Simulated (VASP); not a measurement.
# Electron bands of BaHfO₃, by element

BaHfO₃ (space group Pm3̄m, No. 221); a = 4.123 Å. Computed with LDA in VASP (7 × 7 × 7 k-points). The size of the dots shows how much of each state lies on each element, as shares of the weight projected on atoms.

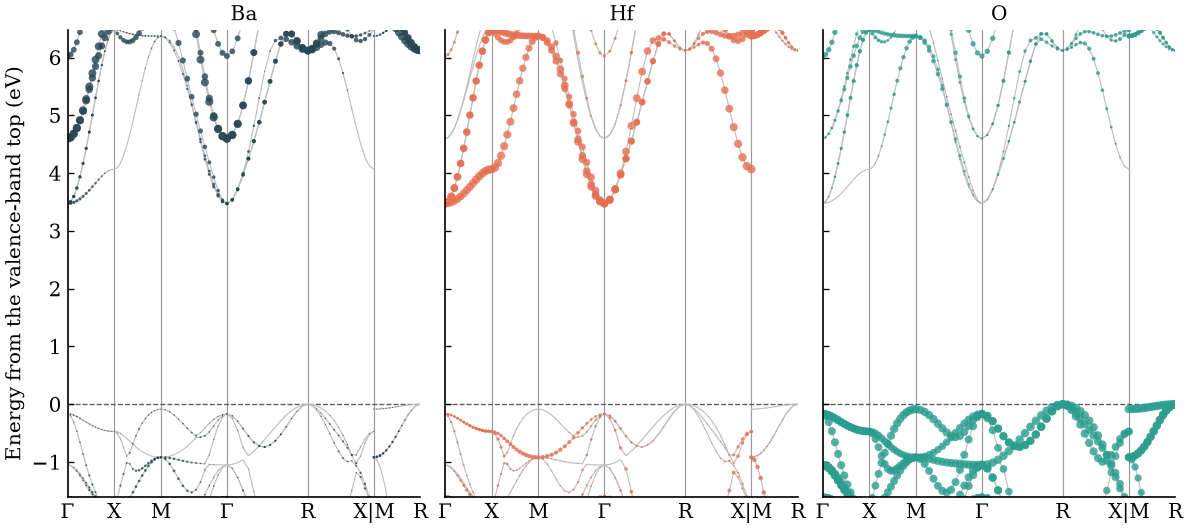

At the valence-band top, at R, nearly all of the weight lies on O. At the conduction-band bottom, at Γ, 84 % of the weight lies on Hf and 16 % on Ba. Along this path the valence-band top lies at R and the conduction-band bottom at Γ. The gap between them is 3.47 eV and indirect; the smallest vertical gap is 3.64 eV, at Γ. Gaps from LDA tend to fall short of measured ones, often by a third or more. Spin–orbit coupling is left out; with Hf in the crystal it would split and shift some of these bands, gaps included.

Measured cost: 12 s on 4 MPI ranks of Intel Xeon 6975P-C (Granite Rapids), shared host (VASP, SCF and bands, LDA, BaHfO3, 5 atoms, k-mesh 7×7×7, cutoff 520 eV).
